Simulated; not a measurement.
**Molecular dynamics of CH$_{13}$FO$_{3}$Si$_{4}$ (part 1 of 2)**

- system: CH$_{13}$FO$_{3}$Si$_{4}$
- method: RKS PBE0-D4/def2-SVP

Figures and captions count atoms from 1; the log counts them from 0 in places.

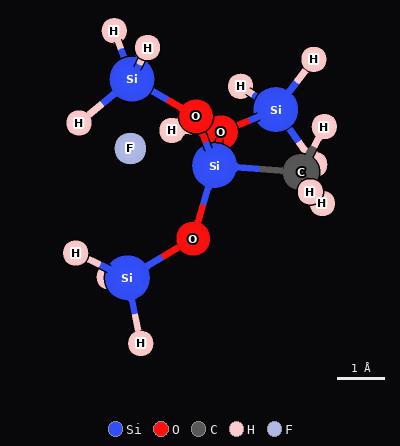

**Figure 1.** The input geometry (ball-and-stick view, seen at a tilt).

### The input
```yaml
crystal:
  periodic: [false, false, false]
  atoms:
    - {symbol: Si, position_ang: [-0.049776, 0.162112, 0.426411]}
    - {symbol: O, position_ang: [1.145179, -0.723233, -0.650314]}
    - {symbol: Si, position_ang: [2.712153, -1.333977, -0.614195]}
    - {symbol: O, position_ang: [-0.227476, 1.752828, 0.130134]}
    - {symbol: Si, position_ang: [-0.949843, 2.661964, -1.039187]}
    - {symbol: O, position_ang: [-1.287158, -0.730295, 0.993087]}
    - {symbol: Si, position_ang: [-2.661378, -1.382146, 0.358347]}
    - {symbol: C, position_ang: [1.094877, 0.185778, 1.898716]}
    - {symbol: H, position_ang: [0.428269, -0.681490, -1.415383]}
    - {symbol: F, position_ang: [-0.816911, -0.138184, -1.377323]}
    - {symbol: H, position_ang: [2.787313, -2.362451, 0.444069]}
    - {symbol: H, position_ang: [2.938191, -1.917220, -1.954292]}
    - {symbol: H, position_ang: [3.644660, -0.219543, -0.345244]}
    - {symbol: H, position_ang: [-0.227045, 2.538929, -2.330154]}
    - {symbol: H, position_ang: [-2.377026, 2.300871, -1.215641]}
    - {symbol: H, position_ang: [-0.860113, 4.071409, -0.578491]}
    - {symbol: H, position_ang: [-3.500702, -0.359182, -0.310006]}
    - {symbol: H, position_ang: [-3.414131, -1.951566, 1.505657]}
    - {symbol: H, position_ang: [-2.340041, -2.479626, -0.588649]}
    - {symbol: H, position_ang: [2.018270, 0.735254, 1.695438]}
    - {symbol: H, position_ang: [1.348734, -0.821569, 2.239696]}
    - {symbol: H, position_ang: [0.593854, 0.691536, 2.727124]}
basis:
  gaussian: {orbitals: def2-SVP}
hamiltonian: {xc: pbe0, dispersion: d4}
md: {n_steps: 80, timestep: 0.25, temperature: 1500, ensemble: nvt_nose_hoover, seed: 670, initial_velocities: maxwell_boltzmann}
```

Run on 5 CPU threads and a GPU, shared host.

Launched with:
```bash
dft run in.yaml --threads 5 --pin off --events-out ev --progress --plain --max-ram 66560MiB --backend cuda --devices 0, --max-vram 37GiB
```

### What the program printed
```
Functional definition: PBE0
  name "PBE0"
  cite "Adamo & Barone, J. Chem. Phys. 110, 6158 (1999) doi:10.1063/1.478522"
  cite "Perdew, Burke & Ernzerhof, Phys. Rev. Lett. 77, 3865 (1996) doi:10.1103/PhysRevLett.77.3865"
  parent pbe
  parameter a = 0.25
  parameter kappa = 0.804
  parameter beta = 0.06672455060314922
  exchange = (1 - a)*pbe_x(kappa = kappa, mu = beta*pi^2/3) + a*exact_x
  correlation = pbe_c(beta = beta)
2121 factors; integrals over basis functions are off by at most 3.9e-4 eV
mean field evaluation 1: about -41569.7353 eV, gradient 8.2e1 eV
mean field evaluation 2: about -41559.0333 eV, gradient 1.1e2 eV
mean field evaluation 4: about -41581.8320 eV, gradient 4.4e0 eV
mean field evaluation 8: about -41581.8776 eV, gradient 8.9e-2 eV
mean field -41581.87763768 eV, -1528.1058179759 hartree, gradient 4.9e-5 eV, S^2 0.000000; 0 other end points of the search recorded, 0 dependent functions left out
the calculation of the forces begins
reference -41581.87768081 eV, -1528.1058195608 hartree; 54, 54 occupied and 153, 153 virtual orbitals, 2121 factors
md step     0: t =     0.00 fs  T =  1500.0 K  F+E_penalty+E_count = -41582.47177465 eV  E_kin = 3.877800 eV  conserved = -41578.59397468 eV  (25 SCF iters)
these checks for a lower state are left out or cut short: starts, cluster_reference, orbital_swaps, neighbouring_geometries, increment
2121 factors; integrals over basis functions are off by at most 4.2e-4 eV
mean field evaluation 16: about -41581.8359 eV, gradient 1.5e0 eV
mean field -41581.85312345 eV, -1528.1049170944 hartree, gradient 8.1e-6 eV, S^2 0.000000; 0 other end points of the search recorded, 0 dependent functions left out
the calculation of the forces begins
reference -41581.85316662 eV, -1528.1049186809 hartree; 54, 54 occupied and 153, 153 virtual orbitals, 2121 factors
md step     1: t =     0.25 fs  T =  1490.6 K  F+E_penalty+E_count = -41582.44743042 eV  E_kin = 3.853474 eV  conserved = -41578.59395604 eV  (29 SCF iters, 3 dispersion substeps)
[... from here on the SCF iterations and repeated set-up lines of each step are left out, up to the last step ...]
md step     2: t =     0.50 fs  T =  1466.3 K  F+E_penalty+E_count = -41582.38453643 eV  E_kin = 3.790800 eV  conserved = -41578.59373638 eV  (29 SCF iters, 3 dispersion substeps)
md step     3: t =     0.75 fs  T =  1428.8 K  F+E_penalty+E_count = -41582.28708082 eV  E_kin = 3.693779 eV  conserved = -41578.59330361 eV  (30 SCF iters, 3 dispersion substeps)
md step     4: t =     1.00 fs  T =  1380.8 K  F+E_penalty+E_count = -41582.16229521 eV  E_kin = 3.569618 eV  conserved = -41578.59268241 eV  (30 SCF iters, 3 dispersion substeps)
md step     5: t =     1.25 fs  T =  1326.1 K  F+E_penalty+E_count = -41582.02024204 eV  E_kin = 3.428320 eV  conserved = -41578.59193420 eV  (29 SCF iters, 3 dispersion substeps)
md step     6: t =     1.50 fs  T =  1269.4 K  F+E_penalty+E_count = -41581.87282998 eV  E_kin = 3.281696 eV  conserved = -41578.59115820 eV  (31 SCF iters, 3 dispersion substeps)
md step     7: t =     1.75 fs  T =  1215.3 K  F+E_penalty+E_count = -41581.73229424 eV  E_kin = 3.141863 eV  conserved = -41578.59047226 eV  (30 SCF iters, 3 dispersion substeps)
md step     8: t =     2.00 fs  T =  1168.0 K  F+E_penalty+E_count = -41581.60939507 eV  E_kin = 3.019472 eV  conserved = -41578.58998794 eV  (30 SCF iters, 3 dispersion substeps)
md step     9: t =     2.25 fs  T =  1130.3 K  F+E_penalty+E_count = -41581.51172191 eV  E_kin = 2.922037 eV  conserved = -41578.58978086 eV  (29 SCF iters, 3 dispersion substeps)
md step    10: t =     2.50 fs  T =  1103.5 K  F+E_penalty+E_count = -41581.44253990 eV  E_kin = 2.852803 eV  conserved = -41578.58987187 eV  (30 SCF iters, 3 dispersion substeps)
md step    11: t =     2.75 fs  T =  1087.1 K  F+E_penalty+E_count = -41581.40047963 eV  E_kin = 2.810444 eV  conserved = -41578.59021853 eV  (31 SCF iters, 3 dispersion substeps)
md step    12: t =     3.00 fs  T =  1079.1 K  F+E_penalty+E_count = -41581.38014909 eV  E_kin = 2.789655 eV  conserved = -41578.59073385 eV  (30 SCF iters, 3 dispersion substeps)
md step    13: t =     3.25 fs  T =  1076.3 K  F+E_penalty+E_count = -41581.37344621 eV  E_kin = 2.782443 eV  conserved = -41578.59130915 eV  (30 SCF iters, 3 dispersion substeps)
md step    14: t =     3.50 fs  T =  1075.3 K  F+E_penalty+E_count = -41581.37120450 eV  E_kin = 2.779744 eV  conserved = -41578.59184305 eV  (30 SCF iters, 3 dispersion substeps)
md step    15: t =     3.75 fs  T =  1072.6 K  F+E_penalty+E_count = -41581.36475700 eV  E_kin = 2.772965 eV  conserved = -41578.59225965 eV  (31 SCF iters, 3 dispersion substeps)
md step    16: t =     4.00 fs  T =  1065.7 K  F+E_penalty+E_count = -41581.34712399 eV  E_kin = 2.755168 eV  conserved = -41578.59251896 eV  (27 SCF iters, 3 dispersion substeps)
md step    17: t =     4.25 fs  T =  1052.8 K  F+E_penalty+E_count = -41581.31368075 eV  E_kin = 2.721734 eV  conserved = -41578.59261369 eV  (30 SCF iters, 3 dispersion substeps)
md step    18: t =     4.50 fs  T =  1033.0 K  F+E_penalty+E_count = -41581.26232725 eV  E_kin = 2.670547 eV  conserved = -41578.59256073 eV  (31 SCF iters, 3 dispersion substeps)
md step    19: t =     4.75 fs  T =  1006.4 K  F+E_penalty+E_count = -41581.19327641 eV  E_kin = 2.601785 eV  conserved = -41578.59239216 eV  (31 SCF iters, 3 dispersion substeps)
md step    20: t =     5.00 fs  T =   973.8 K  F+E_penalty+E_count = -41581.10860650 eV  E_kin = 2.517490 eV  conserved = -41578.59214425 eV  (31 SCF iters, 3 dispersion substeps)
md step    21: t =     5.25 fs  T =   936.5 K  F+E_penalty+E_count = -41581.01172178 eV  E_kin = 2.421032 eV  conserved = -41578.59185179 eV  (31 SCF iters, 3 dispersion substeps)
md step    22: t =     5.50 fs  T =   896.1 K  F+E_penalty+E_count = -41580.90682027 eV  E_kin = 2.316577 eV  conserved = -41578.59154494 eV  (30 SCF iters, 3 dispersion substeps)
md step    23: t =     5.75 fs  T =   854.3 K  F+E_penalty+E_count = -41580.79842827 eV  E_kin = 2.208628 eV  conserved = -41578.59124626 eV  (30 SCF iters, 3 dispersion substeps)
md step    24: t =     6.00 fs  T =   813.0 K  F+E_penalty+E_count = -41580.69103307 eV  E_kin = 2.101657 eV  conserved = -41578.59097206 eV  (31 SCF iters, 3 dispersion substeps)
md step    25: t =     6.25 fs  T =   773.6 K  F+E_penalty+E_count = -41580.58881186 eV  E_kin = 1.999828 eV  conserved = -41578.59073340 eV  (31 SCF iters, 3 dispersion substeps)
md step    26: t =     6.50 fs  T =   737.6 K  F+E_penalty+E_count = -41580.49544536 eV  E_kin = 1.906818 eV  conserved = -41578.59053562 eV  (30 SCF iters, 3 dispersion substeps)
md step    27: t =     6.75 fs  T =   706.2 K  F+E_penalty+E_count = -41580.41400620 eV  E_kin = 1.825696 eV  conserved = -41578.59038191 eV  (31 SCF iters, 3 dispersion substeps)
md step    28: t =     7.00 fs  T =   680.4 K  F+E_penalty+E_count = -41580.34689790 eV  E_kin = 1.758865 eV  conserved = -41578.59027279 eV  (30 SCF iters, 3 dispersion substeps)
md step    29: t =     7.25 fs  T =   660.7 K  F+E_penalty+E_count = -41580.29583599 eV  E_kin = 1.708043 eV  conserved = -41578.59020794 eV  (30 SCF iters, 3 dispersion substeps)
md step    30: t =     7.50 fs  T =   647.6 K  F+E_penalty+E_count = -41580.26185283 eV  E_kin = 1.674264 eV  conserved = -41578.59018604 eV  (31 SCF iters, 3 dispersion substeps)
md step    31: t =     7.75 fs  T =   641.3 K  F+E_penalty+E_count = -41580.24531774 eV  E_kin = 1.657900 eV  conserved = -41578.59020665 eV  (31 SCF iters, 3 dispersion substeps)
md step    32: t =     8.00 fs  T =   641.6 K  F+E_penalty+E_count = -41580.24595634 eV  E_kin = 1.658682 eV  conserved = -41578.59026690 eV  (30 SCF iters, 3 dispersion substeps)
md step    33: t =     8.25 fs  T =   648.2 K  F+E_penalty+E_count = -41580.26287515 eV  E_kin = 1.675718 eV  conserved = -41578.59036496 eV  (31 SCF iters, 3 dispersion substeps)
md step    34: t =     8.50 fs  T =   660.5 K  F+E_penalty+E_count = -41580.29458184 eV  E_kin = 1.707519 eV  conserved = -41578.59050183 eV  (29 SCF iters, 3 dispersion substeps)
md step    35: t =     8.75 fs  T =   677.7 K  F+E_penalty+E_count = -41580.33899625 eV  E_kin = 1.752008 eV  conserved = -41578.59067547 eV  (31 SCF iters, 3 dispersion substeps)
md step    36: t =     9.00 fs  T =   698.8 K  F+E_penalty+E_count = -41580.39347534 eV  E_kin = 1.806544 eV  conserved = -41578.59088621 eV  (31 SCF iters, 3 dispersion substeps)
md step    37: t =     9.25 fs  T =   722.6 K  F+E_penalty+E_count = -41580.45483719 eV  E_kin = 1.867951 eV  conserved = -41578.59113032 eV  (31 SCF iters, 3 dispersion substeps)
md step    38: t =     9.50 fs  T =   747.6 K  F+E_penalty+E_count = -41580.51941530 eV  E_kin = 1.932568 eV  conserved = -41578.59140261 eV  (31 SCF iters, 3 dispersion substeps)
md step    39: t =     9.75 fs  T =   772.2 K  F+E_penalty+E_count = -41580.58314526 eV  E_kin = 1.996337 eV  conserved = -41578.59169729 eV  (29 SCF iters, 3 dispersion substeps)
md step    40: t =    10.00 fs  T =   794.9 K  F+E_penalty+E_count = -41580.64169163 eV  E_kin = 2.054935 eV  conserved = -41578.59200293 eV  (29 SCF iters, 3 dispersion substeps)
md step    41: t =    10.25 fs  T =   813.8 K  F+E_penalty+E_count = -41580.69064176 eV  E_kin = 2.103963 eV  conserved = -41578.59230335 eV  (29 SCF iters, 3 dispersion substeps)
md step    42: t =    10.50 fs  T =   827.5 K  F+E_penalty+E_count = -41580.72577401 eV  E_kin = 2.139221 eV  conserved = -41578.59257603 eV  (29 SCF iters, 3 dispersion substeps)
md step    43: t =    10.75 fs  T =   834.4 K  F+E_penalty+E_count = -41580.74341725 eV  E_kin = 2.157064 eV  conserved = -41578.59279239 eV  (30 SCF iters, 3 dispersion substeps)
md step    44: t =    11.00 fs  T =   833.5 K  F+E_penalty+E_count = -41580.74090144 eV  E_kin = 2.154853 eV  conserved = -41578.59291656 eV  (30 SCF iters, 3 dispersion substeps)
md step    45: t =    11.25 fs  T =   824.5 K  F+E_penalty+E_count = -41580.71708852 eV  E_kin = 2.131483 eV  conserved = -41578.59291202 eV  (30 SCF iters, 3 dispersion substeps)
md step    46: t =    11.50 fs  T =   807.6 K  F+E_penalty+E_count = -41580.67291755 eV  E_kin = 2.087923 eV  conserved = -41578.59274522 eV  (31 SCF iters, 3 dispersion substeps)
md step    47: t =    11.75 fs  T =   784.3 K  F+E_penalty+E_count = -41580.61187600 eV  E_kin = 2.027675 eV  conserved = -41578.59239671 eV  (30 SCF iters, 3 dispersion substeps)
md step    48: t =    12.00 fs  T =   757.0 K  F+E_penalty+E_count = -41580.54024572 eV  E_kin = 1.957013 eV  conserved = -41578.59187117 eV  (31 SCF iters, 3 dispersion substeps)
md step    49: t =    12.25 fs  T =   729.1 K  F+E_penalty+E_count = -41580.46695982 eV  E_kin = 1.884829 eV  conserved = -41578.59120835 eV  (31 SCF iters, 3 dispersion substeps)
md step    50: t =    12.50 fs  T =   704.8 K  F+E_penalty+E_count = -41580.40292363 eV  E_kin = 1.821947 eV  conserved = -41578.59048955 eV  (31 SCF iters, 3 dispersion substeps)
md step    51: t =    12.75 fs  T =   688.5 K  F+E_penalty+E_count = -41580.35973974 eV  E_kin = 1.779862 eV  conserved = -41578.58982586 eV  (31 SCF iters, 3 dispersion substeps)
md step    52: t =    13.00 fs  T =   684.3 K  F+E_penalty+E_count = -41580.34796955 eV  E_kin = 1.769016 eV  conserved = -41578.58934219 eV  (31 SCF iters, 3 dispersion substeps)
md step    53: t =    13.25 fs  T =   695.1 K  F+E_penalty+E_count = -41580.37522775 eV  E_kin = 1.796926 eV  conserved = -41578.58914614 eV  (31 SCF iters, 3 dispersion substeps)
md step    54: t =    13.50 fs  T =   722.0 K  F+E_penalty+E_count = -41580.44456450 eV  E_kin = 1.866593 eV  conserved = -41578.58929606 eV  (28 SCF iters, 3 dispersion substeps)
md step    55: t =    13.75 fs  T =   764.2 K  F+E_penalty+E_count = -41580.55358847 eV  E_kin = 1.975647 eV  conserved = -41578.58978276 eV  (31 SCF iters, 3 dispersion substeps)
md step    56: t =    14.00 fs  T =   818.7 K  F+E_penalty+E_count = -41580.69460820 eV  E_kin = 2.116480 eV  conserved = -41578.59053122 eV  (30 SCF iters, 3 dispersion substeps)
md step    57: t =    14.25 fs  T =   880.9 K  F+E_penalty+E_count = -41580.85577979 eV  E_kin = 2.277380 eV  conserved = -41578.59141969 eV  (31 SCF iters, 3 dispersion substeps)
md step    58: t =    14.50 fs  T =   945.5 K  F+E_penalty+E_count = -41581.02296444 eV  E_kin = 2.444350 eV  conserved = -41578.59230970 eV  (31 SCF iters, 3 dispersion substeps)
md step    59: t =    14.75 fs  T =  1007.0 K  F+E_penalty+E_count = -41581.18183320 eV  E_kin = 2.603181 eV  conserved = -41578.59308103 eV  (31 SCF iters, 3 dispersion substeps)
md step    60: t =    15.00 fs  T =  1060.4 K  F+E_penalty+E_count = -41581.31973961 eV  E_kin = 2.741307 eV  conserved = -41578.59364997 eV  (31 SCF iters, 3 dispersion substeps)
md step    61: t =    15.25 fs  T =  1102.1 K  F+E_penalty+E_count = -41581.42704728 eV  E_kin = 2.849121 eV  conserved = -41578.59397854 eV  (31 SCF iters, 3 dispersion substeps)
md step    62: t =    15.50 fs  T =  1129.8 K  F+E_penalty+E_count = -41581.49778124 eV  E_kin = 2.920636 eV  conserved = -41578.59406870 eV  (31 SCF iters, 3 dispersion substeps)
md step    63: t =    15.75 fs  T =  1142.5 K  F+E_penalty+E_count = -41581.52966395 eV  E_kin = 2.953533 eV  conserved = -41578.59395165 eV  (31 SCF iters, 3 dispersion substeps)
md step    64: t =    16.00 fs  T =  1140.6 K  F+E_penalty+E_count = -41581.52369483 eV  E_kin = 2.948752 eV  conserved = -41578.59367338 eV  (31 SCF iters, 3 dispersion substeps)
md step    65: t =    16.25 fs  T =  1125.6 K  F+E_penalty+E_count = -41581.48347288 eV  E_kin = 2.909830 eV  conserved = -41578.59328603 eV  (31 SCF iters, 3 dispersion substeps)
md step    66: t =    16.50 fs  T =  1099.4 K  F+E_penalty+E_count = -41581.41442552 eV  E_kin = 2.842136 eV  conserved = -41578.59283785 eV  (31 SCF iters, 3 dispersion substeps)
md step    67: t =    16.75 fs  T =  1064.6 K  F+E_penalty+E_count = -41581.32307397 eV  E_kin = 2.752144 eV  conserved = -41578.59236858 eV  (31 SCF iters, 3 dispersion substeps)
md step    68: t =    17.00 fs  T =  1023.8 K  F+E_penalty+E_count = -41581.21640453 eV  E_kin = 2.646804 eV  conserved = -41578.59190841 eV  (31 SCF iters, 3 dispersion substeps)
md step    69: t =    17.25 fs  T =   979.8 K  F+E_penalty+E_count = -41581.10137391 eV  E_kin = 2.533046 eV  conserved = -41578.59148038 eV  (31 SCF iters, 3 dispersion substeps)
md step    70: t =    17.50 fs  T =   935.1 K  F+E_penalty+E_count = -41580.98454099 eV  E_kin = 2.417414 eV  conserved = -41578.59109816 eV  (31 SCF iters, 3 dispersion substeps)
md step    71: t =    17.75 fs  T =   891.9 K  F+E_penalty+E_count = -41580.87182107 eV  E_kin = 2.305814 eV  conserved = -41578.59077025 eV  (31 SCF iters, 3 dispersion substeps)
md step    72: t =    18.00 fs  T =   852.3 K  F+E_penalty+E_count = -41580.76833138 eV  E_kin = 2.203362 eV  conserved = -41578.59050029 eV  (31 SCF iters, 3 dispersion substeps)
md step    73: t =    18.25 fs  T =   817.8 K  F+E_penalty+E_count = -41580.67831155 eV  E_kin = 2.114301 eV  conserved = -41578.59028868 eV  (29 SCF iters, 3 dispersion substeps)
md step    74: t =    18.50 fs  T =   789.9 K  F+E_penalty+E_count = -41580.60509663 eV  E_kin = 2.041971 eV  conserved = -41578.59013497 eV  (31 SCF iters, 3 dispersion substeps)
md step    75: t =    18.75 fs  T =   769.3 K  F+E_penalty+E_count = -41580.55111868 eV  E_kin = 1.988812 eV  conserved = -41578.59003785 eV  (25 SCF iters, 3 dispersion substeps)
md step    76: t =    19.00 fs  T =   756.8 K  F+E_penalty+E_count = -41580.51792320 eV  E_kin = 1.956377 eV  conserved = -41578.58999609 eV  (25 SCF iters, 3 dispersion substeps)
md step    77: t =    19.25 fs  T =   752.5 K  F+E_penalty+E_count = -41580.50618706 eV  E_kin = 1.945350 eV  conserved = -41578.59000953 eV  (25 SCF iters, 3 dispersion substeps)
md step    78: t =    19.50 fs  T =   756.4 K  F+E_penalty+E_count = -41580.51572737 eV  E_kin = 1.955559 eV  conserved = -41578.59007604 eV  (25 SCF iters, 3 dispersion substeps)
```

Time and hardware: the run behind this (22 atoms in its input) took 1.8 min of wall time on one NVIDIA H100 GPU, with 5 threads of AMD EPYC 7R13. The machine and GPU were shared, so the time is rough. The program was a development build.
